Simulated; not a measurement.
# V_O(1) in CaAl₂SiO₆: formation energy and charge states

An O vacancy (V_O(1)) in CaAl₂SiO₆ (C2), in a supercell of 80 atoms. The energies are r²SCAN results of an electronic-structure code, at geometries from PBEsol. The number in brackets tells inequivalent sites apart, in the order of the run's input. Formation energies are given with chemical potentials of the pure elements. For O this is the O-rich limit, where the defect costs the most; other conditions shift all charge states alike. The solid line is the lowest formation energy, dotted lines continue each charge state, and the slope is the charge.

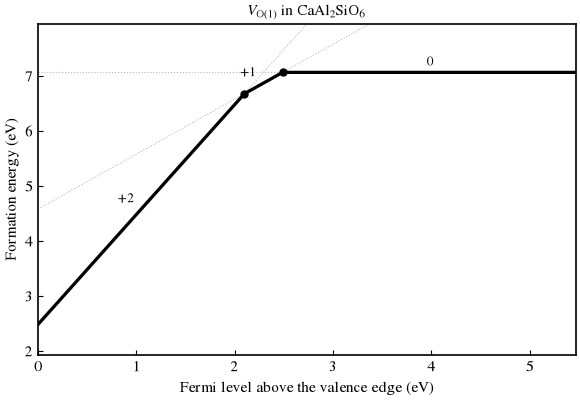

From the valence edge to the conduction edge the lowest charge state goes +2 → +1 → 0. The transition levels are ε(+2/+1) = 2.10 eV and ε(+1/0) = 2.49 eV above the valence edge.

Charge states from +2 to −1 were run. In charge state −1 carriers would sit in a band of the host, so it is left out. Charged states carry corrections for the periodic images and the potential's zero, of up to 0.73 eV. The gap is 5.47 eV in r²SCAN, as a rule still less than the measured one. Whether CaAl₂SiO₆ takes this structure at room conditions isn't tested here.

Values given without a source come from calculations.

Measured cost of this study's runs, whether or not they are used above, all on 4 threads of Arm Neoverse N1, shared host:

| run | level | formula | atoms | charge | k-mesh | cutoff | wall time |
| --- | --- | --- | --- | --- | --- | --- | --- |
| SCF and fields at the nuclei | r2SCAN, spin-polarised | Ca8Al16Si8O47 | 79 | -1 | 1×1×1 | 500 eV | 3.4 min |
| SCF | r2SCAN | Ca8Al16Si8O47 | 79 | 0 | 1×1×1 | 500 eV | 75 s |
| SCF and fields at the nuclei | r2SCAN, spin-polarised | Ca8Al16Si8O47 | 79 | +1 | 1×1×1 | 500 eV | 3.1 min |
| SCF | r2SCAN | Ca8Al16Si8O47 | 79 | +2 | 1×1×1 | 500 eV | 76 s |
| SCF | r2SCAN | CaAl2SiO6 | 40 | 0 | 1×1×2 | 500 eV | 41 s |
| SCF and bands | r2SCAN | CaAl2SiO6 | 20 | 0 | 5×5×6 | 500 eV | 7.5 min |
| place-levels (post-processing) | r2SCAN | Ca8Al16Si8O47 | 79 | 0 | – | – | 0.5 s |

Each time is that of one step. Some steps read the files of earlier runs, which need not all be listed here.
